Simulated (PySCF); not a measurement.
# C2H7OSb (SMILES [H][Sb]([H])[O]CC) at RPA@PBE0/ANO-RCC-VDZP (sfX2C, max memory mb 1860)

Aim: the vertical ionisation energy of C2H7OSb at RPA@PBE0/ANO-RCC-VDZP (sfX2C, max memory mb 1860), from 2 runs. 

The results are computed with PySCF 2.14.0.

## (1) The structure to begin with

C2H7OSb: 11 atoms, total charge 0, spin state singlet. SMILES: `[H][Sb]([H])[O]CC`. The shape comes from GFN2-xTB, which is rough for such elements, and wasn't checked as a minimum.

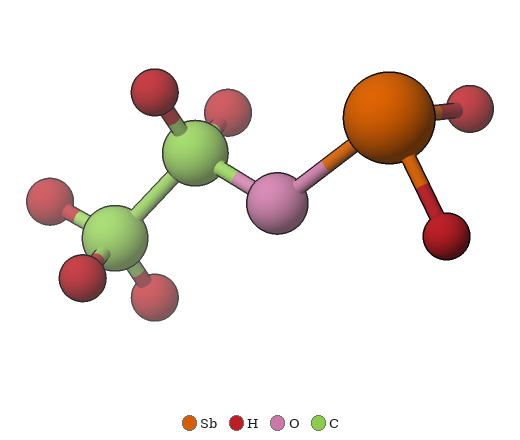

Viewed from a chosen angle; antimony orange, hydrogen red, oxygen pink, carbon green.

## (2) The energy at RPA@PBE0/ANO-RCC-VDZP (sfX2C, max memory mb 1860)

run.py

```python
from pyscf import gto, dft
from pyscf.gw.rpa import RPA

molecule = gto.Mole()
molecule.atom = '''
Sb   1.465230   1.994570   0.650730
H    2.578170   1.920000  -0.608720
H    0.504860   3.051040  -0.301030
O    0.691920   0.344410  -0.131600
C   -0.479400  -0.214970   0.390630
C   -0.717840  -1.552430  -0.294830
H   -0.395800  -0.366540   1.476090
H   -1.334880   0.450800   0.211530
H   -1.622430  -2.014800   0.090650
H   -0.818240  -1.401220  -1.365920
H    0.128410  -2.210850  -0.117530
'''
molecule.charge = 0
molecule.verbose = 3
molecule.max_memory = 1860
molecule.spin = 0
molecule.basis = 'ano-rcc-vdzp'
molecule.build()

mf = dft.RKS(molecule, xc='pbe0')
mf = mf.x2c()
mf.conv_tol = 1e-10
mf.grids.level = 4
mf.kernel()
if not mf.converged:
    mf = mf.newton().run(mf.mo_coeff, mf.mo_occ)

rpa = RPA(mf, frozen=21)
rpa.kernel()
e_exx = mf.to_hf().energy_tot(mf.make_rdm1())
e_final = e_exx + rpa.e_corr
print('E(%s) = %.9f' % ('PBE0', e_final))
```

Started as:

```console
$ OMP_NUM_THREADS=1 python run.py
```

The log of the run:

```text
converged SCF energy = -6635.99100254726

WARN: Even tempered Gaussians are generated as DF auxbasis for  O C Sb H

WARN: Destination object of to_hf/to_ks method is not an X2C object. Convert dst to X2C object.

E(RPA) = -6633.90267703265  E_corr = -1.23593100088252  E_hf = -6632.66674603177

WARN: Destination object of to_hf/to_ks method is not an X2C object. Convert dst to X2C object.

E(PBE0) = -6633.902719633
```

It took 2.1 min on 1 thread of Arm Neoverse V2, shared host; peak memory 0.7 GiB.

## (3) The doublet cation at the same level

geometry.xyz

```xyz
11

Sb     1.465230     1.994570     0.650730
H      2.578170     1.920000    -0.608720
H      0.504860     3.051040    -0.301030
O      0.691920     0.344410    -0.131600
C     -0.479400    -0.214970     0.390630
C     -0.717840    -1.552430    -0.294830
H     -0.395800    -0.366540     1.476090
H     -1.334880     0.450800     0.211530
H     -1.622430    -2.014800     0.090650
H     -0.818240    -1.401220    -1.365920
H      0.128410    -2.210850    -0.117530
```

calc.py

```python
from pyscf import gto, dft
from pyscf.gw.urpa import URPA

molecule = gto.Mole()
molecule.atom = 'geometry.xyz'
molecule.charge = 1
molecule.spin = 1
molecule.verbose = 4
molecule.max_memory = 1860
molecule.basis = 'ano-rcc-vdzp'
molecule.build()

myscf = dft.UKS(molecule, xc='pbe0')
myscf = myscf.sfx2c1e()
myscf.grids.level = 4
myscf.conv_tol = 1e-10
myscf.kernel()
if not myscf.converged:
    myscf = myscf.newton().run(myscf.mo_coeff, myscf.mo_occ)

rpa = URPA(myscf, frozen=21)
rpa.kernel()
e_exx = myscf.to_hf().energy_tot(myscf.make_rdm1())
energy = e_exx + rpa.e_corr
print('E = %.10f Eh' % energy)
```

Started as:

```console
$ OMP_NUM_THREADS=1 python calc.py
```

The log of the run:

```text
PySCF version 2.14.0

[INPUT] num. atoms = 11
[INPUT] num. electrons = 77
[INPUT] charge = 1
[INPUT] spin (= nelec alpha-beta = 2S) = 1
[INPUT] symmetry False subgroup None
[INPUT] Mole.unit = angstrom
[INPUT] Symbol           X                Y                Z      unit          X                Y                Z       unit  Magmom
[INPUT]  1 Sb     1.465230000000   1.994570000000   0.650730000000 AA    2.768883409496   3.769191036274   1.229701481038 Bohr   0.0
[INPUT]  2 H      2.578170000000   1.920000000000  -0.608720000000 AA    4.872035202570   3.628274159165  -1.150314086545 Bohr   0.0
[INPUT]  3 H      0.504860000000   3.051040000000  -0.301030000000 AA    0.954047131248   5.765629995093  -0.568864255278 Bohr   0.0
[INPUT]  4 O      0.691920000000   0.344410000000  -0.131600000000 AA    1.307539300109   0.650840574561  -0.248687957993 Bohr   0.0
[INPUT]  5 C     -0.479400000000  -0.214970000000   0.390630000000 AA   -0.905934704116  -0.406234424998   0.738183716039 Bohr   0.0
[INPUT]  6 C     -0.717840000000  -1.552430000000  -0.294830000000 AA   -1.356521001258  -2.933667527559  -0.557147953306 Bohr   0.0
[INPUT]  7 H     -0.395800000000  -0.366540000000   1.476090000000 AA   -0.747953600103  -0.692660213698   2.789405835209 Bohr   0.0
[INPUT]  8 H     -1.334880000000   0.450800000000   0.211530000000 AA   -2.522557609159   0.851888536954   0.399733767129 Bohr   0.0
[INPUT]  9 H     -1.622430000000  -2.014800000000   0.090650000000 AA   -3.065948356278  -3.807420195774   0.171303673192 Bohr   0.0
[INPUT] 10 H     -0.818240000000  -1.401220000000  -1.365920000000 AA   -1.546249504164  -2.647922040263  -2.581214708066 Bohr   0.0
[INPUT] 11 H      0.128410000000  -2.210850000000  -0.117530000000 AA    0.242659731655  -4.177901002495  -0.222099511420 Bohr   0.0

nuclear repulsion = 349.636828067253
number of shells = 27
number of NR pGTOs = 502
number of NR cGTOs = 120
basis = ano-rcc-vdzp
ecp = {}

******** <class 'pyscf.x2c.sfx2c1e.sfX2C1eUKS'> ********
method = sfX2C1eUKS
initial guess = minao
damping factor = 0
level_shift factor = 0
DIIS = <class 'pyscf.scf.diis.CDIIS'>
diis_start_cycle = 1
diis_space = 8
diis_damp = 0
SCF conv_tol = 1e-10
SCF conv_tol_grad = None
SCF max_cycles = 50
direct_scf = True
direct_scf_tol = 1e-13
number electrons alpha = 39  beta = 38
XC library pyscf.dft.libxc version 7.0.0
    S. Lehtola, C. Steigemann, M. J.T. Oliveira, and M. A.L. Marques.,  SoftwareX 7, 1–5 (2018)
XC functionals = pbe0
radial grids:
    Treutler-Ahlrichs [JCP 102, 346 (1995); DOI:10.1063/1.469408] (M4) radial grids

becke partition: Becke, JCP 88, 2547 (1988); DOI:10.1063/1.454033
pruning grids: <function nwchem_prune>
grids dens level: 4
symmetrized grids: False
atomic radii adjust function: <function treutler_atomic_radii_adjust>
small_rho_cutoff = 0

******** <class 'pyscf.x2c.sfx2c1e.SpinFreeX2CHelper'> ********
approx = 1e
xuncontract = 1
Set gradient conv threshold to 1e-05
tot grids = 227560
init E= -6636.16919199068
[... the frontier-level lines of each cycle are left out ...]


cycle= 1 E= -6635.50867278939  delta_E= 0.661  |g|= 0.506  |ddm|= 3.02
cycle= 2 E= -6634.40474946557  delta_E=  1.1  |g|= 1.59  |ddm|= 2.34
cycle= 3 E= -6635.64608614749  delta_E= -1.24  |g|= 0.143  |ddm|= 1.88
cycle= 4 E= -6635.65120815383  delta_E= -0.00512  |g|= 0.127  |ddm|= 0.221
cycle= 5 E= -6635.65696562722  delta_E= -0.00576  |g|= 0.0567  |ddm|= 0.0879
cycle= 6 E= -6635.65858317394  delta_E= -0.00162  |g|= 0.0247  |ddm|= 0.0756
cycle= 7 E= -6635.65898812942  delta_E= -0.000405  |g|= 0.00495  |ddm|= 0.0554
cycle= 8 E= -6635.65901465283  delta_E= -2.65e-05  |g|= 0.00208  |ddm|= 0.0148
cycle= 9 E= -6635.6590204386  delta_E= -5.79e-06  |g|= 0.00197  |ddm|= 0.00796
cycle= 10 E= -6635.65902571016  delta_E= -5.27e-06  |g|= 0.000905  |ddm|= 0.00721
cycle= 11 E= -6635.65902874973  delta_E= -3.04e-06  |g|= 0.000476  |ddm|= 0.00748
cycle= 12 E= -6635.65903031019  delta_E= -1.56e-06  |g|= 0.000213  |ddm|= 0.00675
cycle= 13 E= -6635.65903057619  delta_E= -2.66e-07  |g|= 0.000159  |ddm|= 0.00307
cycle= 14 E= -6635.65903062526  delta_E= -4.91e-08  |g|= 4.02e-05  |ddm|= 0.00141
cycle= 15 E= -6635.65903062786  delta_E= -2.59e-09  |g|= 2.2e-05  |ddm|= 0.000174
cycle= 16 E= -6635.65903062874  delta_E= -8.8e-10  |g|= 6.53e-06  |ddm|= 0.000222
cycle= 17 E= -6635.65903062876  delta_E= -2.36e-11  |g|= 1.8e-06  |ddm|= 1.82e-05
Extra cycle  E= -6635.65903062877  delta_E= -1.18e-11  |g|= 2.32e-06  |ddm|= 5.56e-06
converged SCF energy = -6635.65903062877  <S^2> = 0.75898884  2S+1 = 2.0089687
ETB for C: l = 0, exps = 0.06936 * 2^n , n = 0..15
ETB for C: l = 1, exps = 0.05636211493547772 * 2^n , n = 0..13
ETB for C: l = 2, exps = 0.0458 * 2^n , n = 0..11
ETB for C: l = 3, exps = 0.08638293118434914 * 2^n , n = 0..8
ETB for C: l = 4, exps = 0.162926 * 2^n , n = 0..4
ETB for O: l = 0, exps = 0.134166 * 2^n , n = 0..15
ETB for O: l = 1, exps = 0.11002269394993017 * 2^n , n = 0..12
ETB for O: l = 2, exps = 0.090224 * 2^n , n = 0..11
ETB for O: l = 3, exps = 0.1703308835414177 * 2^n , n = 0..7
ETB for O: l = 4, exps = 0.321562 * 2^n , n = 0..4
ETB for H: l = 0, exps = 0.055924 * 2^n , n = 0..12
ETB for H: l = 1, exps = 0.10513611318666864 * 2^n , n = 0..8
ETB for H: l = 2, exps = 0.197654 * 2^n , n = 0..4
ETB for Sb: l = 0, exps = 0.0381924 * 2^n , n = 0..25
ETB for Sb: l = 1, exps = 0.04434078294193732 * 2^n , n = 0..22
ETB for Sb: l = 2, exps = 0.05147896 * 2^n , n = 0..19
ETB for Sb: l = 3, exps = 0.07405177102541168 * 2^n , n = 0..15
ETB for Sb: l = 4, exps = 0.08597295549648157 * 2^n , n = 0..13
ETB for Sb: l = 5, exps = 0.12972305082443908 * 2^n , n = 0..9
ETB for Sb: l = 6, exps = 0.14358 * 2^n , n = 0..5

WARN: Even tempered Gaussians are generated as DF auxbasis for  Sb O H C

******** <class 'pyscf.gw.urpa.URPA'> ********
nocc = (np.int64(18), np.int64(17)), nmo = (99, 99)
frozen orbitals 21
mem_avail = 1380.09  mem_blk = 0.12  auxlen = 1744

WARN: Destination object of to_hf/to_ks method is not an X2C object. Convert dst to X2C object.

******** <class 'pyscf.df.df.DF'> ********
auxbasis = auxmol.basis = {'C': [[0, [np.float64(2272.78848), 1]], [0, [np.float64(1136.39424), 1]], [0, [np.float64(568.19712), 1]], [0, [np.float64(284.09856), 1]], [0, [np.float64(142.04928), 1]], [0, [np.float64(71.02464), 1]], [0, [np.float64(35.51232), 1]], [0, [np.float64(17.75616), 1]], [0, [np.float64(8.87808), 1]], [0, [np.float64(4.43904), 1]], [0, [np.float64(2.21952), 1]], [0, [np.float64(1.10976), 1]], [0, [np.float64(0.55488), 1]], [0, [np.float64(0.27744), 1]], [0, [np.float64(0.13872), 1]], [0, [np.float64(0.06936), 1]], [1, [np.float64(461.7184455514335), 1]], [1, [np.float64(230.85922277571674), 1]], [1, [np.float64(115.42961138785837), 1]], [1, [np.float64(57.714805693929186), 1]], [1, [np.float64(28.857402846964593), 1]], [1, [np.float64(14.428701423482297), 1]], [1, [np.float64(7.214350711741148), 1]], [1, [np.float64(3.607175355870574), 1]], [1, [np.float64(1.803587677935287), 1]], [1, [np.float64(0.9017938389676435), 1]], [1, [np.float64(0.45089691948382177), 1]], [1, [np.float64(0.22544845974191088), 1]], [1, [np.float64(0.11272422987095544), 1]], [1, [np.float64(0.05636211493547772), 1]], [2, [np.float64(93.7984), 1]], [2, [np.float64(46.8992), 1]], [2, [np.float64(23.4496), 1]], [2, [np.float64(11.7248), 1]], [2, [np.float64(5.8624), 1]], [2, [np.float64(2.9312), 1]], [2, [np.float64(1.4656), 1]], [2, [np.float64(0.7328), 1]], [2, [np.float64(0.3664), 1]], [2, [np.float64(0.1832), 1]], [2, [np.float64(0.0916), 1]], [2, [np.float64(0.0458), 1]], [3, [np.float64(22.11403038319338), 1]], [3, [np.float64(11.05701519159669), 1]], [3, [np.float64(5.528507595798345), 1]], [3, [np.float64(2.7642537978991726), 1]], [3, [np.float64(1.3821268989495863), 1]], [3, [np.float64(0.6910634494747931), 1]], [3, [np.float64(0.3455317247373966), 1]], [3, [np.float64(0.1727658623686983), 1]], [3, [np.float64(0.08638293118434914), 1]], [4, [np.float64(2.606816), 1]], [4, [np.float64(1.303408), 1]], [4, [np.float64(0.651704), 1]], [4, [np.float64(0.325852), 1]], [4, [np.float64(0.162926), 1]]], 'O': [[0, [np.float64(4396.351488), 1]], [0, [np.float64(2198.175744), 1]], [0, [np.float64(1099.087872), 1]], [0, [np.float64(549.543936), 1]], [0, [np.float64(274.771968), 1]], [0, [np.float64(137.385984), 1]], [0, [np.float64(68.692992), 1]], [0, [np.float64(34.346496), 1]], [0, [np.float64(17.173248), 1]], [0, [np.float64(8.586624), 1]], [0, [np.float64(4.293312), 1]], [0, [np.float64(2.146656), 1]], [0, [np.float64(1.073328), 1]], [0, [np.float64(0.536664), 1]], [0, [np.float64(0.268332), 1]], [0, [np.float64(0.134166), 1]], [1, [np.float64(450.65295441891396), 1]], [1, [np.float64(225.32647720945698), 1]], [1, [np.float64(112.66323860472849), 1]], [1, [np.float64(56.331619302364246), 1]], [1, [np.float64(28.165809651182123), 1]], [1, [np.float64(14.082904825591061), 1]], [1, [np.float64(7.041452412795531), 1]], [1, [np.float64(3.5207262063977653), 1]], [1, [np.float64(1.7603631031988827), 1]], [1, [np.float64(0.8801815515994413), 1]], [1, [np.float64(0.44009077579972067), 1]], [1, [np.float64(0.22004538789986033), 1]], [1, [np.float64(0.11002269394993017), 1]], [2, [np.float64(184.778752), 1]], [2, [np.float64(92.389376), 1]], [2, [np.float64(46.194688), 1]], [2, [np.float64(23.097344), 1]], [2, [np.float64(11.548672), 1]], [2, [np.float64(5.774336), 1]], [2, [np.float64(2.887168), 1]], [2, [np.float64(1.443584), 1]], [2, [np.float64(0.721792), 1]], [2, [np.float64(0.360896), 1]], [2, [np.float64(0.180448), 1]], [2, [np.float64(0.090224), 1]], [3, [np.float64(21.802353093301466), 1]], [3, [np.float64(10.901176546650733), 1]], [3, [np.float64(5.4505882733253666), 1]], [3, [np.float64(2.7252941366626833), 1]], [3, [np.float64(1.3626470683313416), 1]], [3, [np.float64(0.6813235341656708), 1]], [3, [np.float64(0.3406617670828354), 1]], [3, [np.float64(0.1703308835414177), 1]], [4, [np.float64(5.144992), 1]], [4, [np.float64(2.572496), 1]], [4, [np.float64(1.286248), 1]], [4, [np.float64(0.643124), 1]], [4, [np.float64(0.321562), 1]]], 'H': [[0, [np.float64(229.064704), 1]], [0, [np.float64(114.532352), 1]], [0, [np.float64(57.266176), 1]], [0, [np.float64(28.633088), 1]], [0, [np.float64(14.316544), 1]], [0, [np.float64(7.158272), 1]], [0, [np.float64(3.579136), 1]], [0, [np.float64(1.789568), 1]], [0, [np.float64(0.894784), 1]], [0, [np.float64(0.447392), 1]], [0, [np.float64(0.223696), 1]], [0, [np.float64(0.111848), 1]], [0, [np.float64(0.055924), 1]], [1, [np.float64(26.914844975787172), 1]], [1, [np.float64(13.457422487893586), 1]], [1, [np.float64(6.728711243946793), 1]], [1, [np.float64(3.3643556219733965), 1]], [1, [np.float64(1.6821778109866983), 1]], [1, [np.float64(0.8410889054933491), 1]], [1, [np.float64(0.42054445274667457), 1]], [1, [np.float64(0.21027222637333728), 1]], [1, [np.float64(0.10513611318666864), 1]], [2, [np.float64(3.162464), 1]], [2, [np.float64(1.581232), 1]], [2, [np.float64(0.790616), 1]], [2, [np.float64(0.395308), 1]], [2, [np.float64(0.197654), 1]]], 'Sb': [[0, [np.float64(1281524.2887168), 1]], [0, [np.float64(640762.1443584), 1]], [0, [np.float64(320381.0721792), 1]], [0, [np.float64(160190.5360896), 1]], [0, [np.float64(80095.2680448), 1]], [0, [np.float64(40047.6340224), 1]], [0, [np.float64(20023.8170112), 1]], [0, [np.float64(10011.9085056), 1]], [0, [np.float64(5005.9542528), 1]], [0, [np.float64(2502.9771264), 1]], [0, [np.float64(1251.4885632), 1]], [0, [np.float64(625.7442816), 1]], [0, [np.float64(312.8721408), 1]], [0, [np.float64(156.4360704), 1]], [0, [np.float64(78.2180352), 1]], [0, [np.float64(39.1090176), 1]], [0, [np.float64(19.5545088), 1]], [0, [np.float64(9.7772544), 1]], [0, [np.float64(4.8886272), 1]], [0, [np.float64(2.4443136), 1]], [0, [np.float64(1.2221568), 1]], [0, [np.float64(0.6110784), 1]], [0, [np.float64(0.3055392), 1]], [0, [np.float64(0.1527696), 1]], [0, [np.float64(0.0763848), 1]], [0, [np.float64(0.0381924), 1]], [1, [np.float64(185978.72325649948), 1]], [1, [np.float64(92989.36162824974), 1]], [1, [np.float64(46494.68081412487), 1]], [1, [np.float64(23247.340407062435), 1]], [1, [np.float64(11623.670203531217), 1]], [1, [np.float64(5811.835101765609), 1]], [1, [np.float64(2905.9175508828043), 1]], [1, [np.float64(1452.9587754414022), 1]], [1, [np.float64(726.4793877207011), 1]], [1, [np.float64(363.23969386035054), 1]], [1, [np.float64(181.61984693017527), 1]], [1, [np.float64(90.80992346508764), 1]], [1, [np.float64(45.40496173254382), 1]], [1, [np.float64(22.70248086627191), 1]], [1, [np.float64(11.351240433135954), 1]], [1, [np.float64(5.675620216567977), 1]], [1, [np.float64(2.8378101082839886), 1]], [1, [np.float64(1.4189050541419943), 1]], [1, [np.float64(0.7094525270709972), 1]], [1, [np.float64(0.3547262635354986), 1]], [1, [np.float64(0.1773631317677493), 1]], [1, [np.float64(0.08868156588387464), 1]], [1, [np.float64(0.04434078294193732), 1]], [2, [np.float64(26989.80098048), 1]], [2, [np.float64(13494.90049024), 1]], [2, [np.float64(6747.45024512), 1]], [2, [np.float64(3373.72512256), 1]], [2, [np.float64(1686.86256128), 1]], [2, [np.float64(843.43128064), 1]], [2, [np.float64(421.71564032), 1]], [2, [np.float64(210.85782016), 1]], [2, [np.float64(105.42891008), 1]], [2, [np.float64(52.71445504), 1]], [2, [np.float64(26.35722752), 1]], [2, [np.float64(13.17861376), 1]], [2, [np.float64(6.58930688), 1]], [2, [np.float64(3.29465344), 1]], [2, [np.float64(1.64732672), 1]], [2, [np.float64(0.82366336), 1]], [2, [np.float64(0.41183168), 1]], [2, [np.float64(0.20591584), 1]], [2, [np.float64(0.10295792), 1]], [2, [np.float64(0.05147896), 1]], [3, [np.float64(2426.5284329606898), 1]], [3, [np.float64(1213.2642164803449), 1]], [3, [np.float64(606.6321082401724), 1]], [3, [np.float64(303.3160541200862), 1]], [3, [np.float64(151.6580270600431), 1]], [3, [np.float64(75.82901353002156), 1]], [3, [np.float64(37.91450676501078), 1]], [3, [np.float64(18.95725338250539), 1]], [3, [np.float64(9.478626691252694), 1]], [3, [np.float64(4.739313345626347), 1]], [3, [np.float64(2.3696566728131736), 1]], [3, [np.float64(1.1848283364065868), 1]], [3, [np.float64(0.5924141682032934), 1]], [3, [np.float64(0.2962070841016467), 1]], [3, [np.float64(0.14810354205082335), 1]], [3, [np.float64(0.07405177102541168), 1]], [4, [np.float64(704.290451427177), 1]], [4, [np.float64(352.1452257135885), 1]], [4, [np.float64(176.07261285679425), 1]], [4, [np.float64(88.03630642839713), 1]], [4, [np.float64(44.01815321419856), 1]], [4, [np.float64(22.00907660709928), 1]], [4, [np.float64(11.00453830354964), 1]], [4, [np.float64(5.50226915177482), 1]], [4, [np.float64(2.75113457588741), 1]], [4, [np.float64(1.375567287943705), 1]], [4, [np.float64(0.6877836439718525), 1]], [4, [np.float64(0.34389182198592627), 1]], [4, [np.float64(0.17194591099296314), 1]], [4, [np.float64(0.08597295549648157), 1]], [5, [np.float64(66.41820202211281), 1]], [5, [np.float64(33.209101011056404), 1]], [5, [np.float64(16.604550505528202), 1]], [5, [np.float64(8.302275252764101), 1]], [5, [np.float64(4.1511376263820505), 1]], [5, [np.float64(2.0755688131910253), 1]], [5, [np.float64(1.0377844065955126), 1]], [5, [np.float64(0.5188922032977563), 1]], [5, [np.float64(0.25944610164887816), 1]], [5, [np.float64(0.12972305082443908), 1]], [6, [np.float64(4.59456), 1]], [6, [np.float64(2.29728), 1]], [6, [np.float64(1.14864), 1]], [6, [np.float64(0.57432), 1]], [6, [np.float64(0.28716), 1]], [6, [np.float64(0.14358), 1]]]}
Lowest orbital energy difference: ( 2.5291e-01,  9.7637e-02)
E(URPA) = -6633.56563613654  E_corr = -1.22370411143368  E_hf = -6632.34193202511

WARN: Destination object of to_hf/to_ks method is not an X2C object. Convert dst to X2C object.

E = -6633.5656788704 Eh
```

Run time: 3.5 min. Hardware: 1 thread of Arm Neoverse V2, shared host; peak memory 0.73 GiB.

## (4) What came out

At RPA@PBE0/ANO-RCC-VDZP (sfX2C, max memory mb 1860), 21 core orbitals frozen:

| quantity | value |
| --- | --- |
| singlet C2H7OSb: total energy | -6633.90272 Eh |
| singlet C2H7OSb: dipole moment (PBE0 Kohn–Sham density) | 1.51 D |
| singlet C2H7OSb: HOMO energy (PBE0 Kohn–Sham orbitals) | -7.04 eV |
| singlet C2H7OSb: LUMO energy (PBE0 Kohn–Sham orbitals) | -1.10 eV |
| singlet C2H7OSb: HOMO–LUMO gap (PBE0 Kohn–Sham orbitals) | 5.94 eV |
| singlet C2H7OSb: RPA correlation energy (valence) | -1235.9 mEh |
| doublet cation: total energy | -6633.56568 Eh |
| doublet cation: HOMO energy (PBE0 Kohn–Sham orbitals) (highest over α and β) | -13.69 eV |
| doublet cation: LUMO energy (PBE0 Kohn–Sham orbitals) (lowest over α and β) | -11.03 eV |
| doublet cation: RPA correlation energy (valence) | -1223.7 mEh |
| doublet cation: ⟨S²⟩ | 0.759 |
| vertical ionisation energy (to the doublet cation) | 9.171 eV |

What this shows: Removing an electron at fixed nuclei costs 9.17 eV (885 kJ/mol). Mulliken charges (singlet C2H7OSb) of the mean-field density run from -0.58 on O4 to +0.64 on Sb1; they depend strongly on the basis. Mulliken charges (doublet cation) of the mean-field density run from -0.34 on O4 to +0.92 on Sb1.
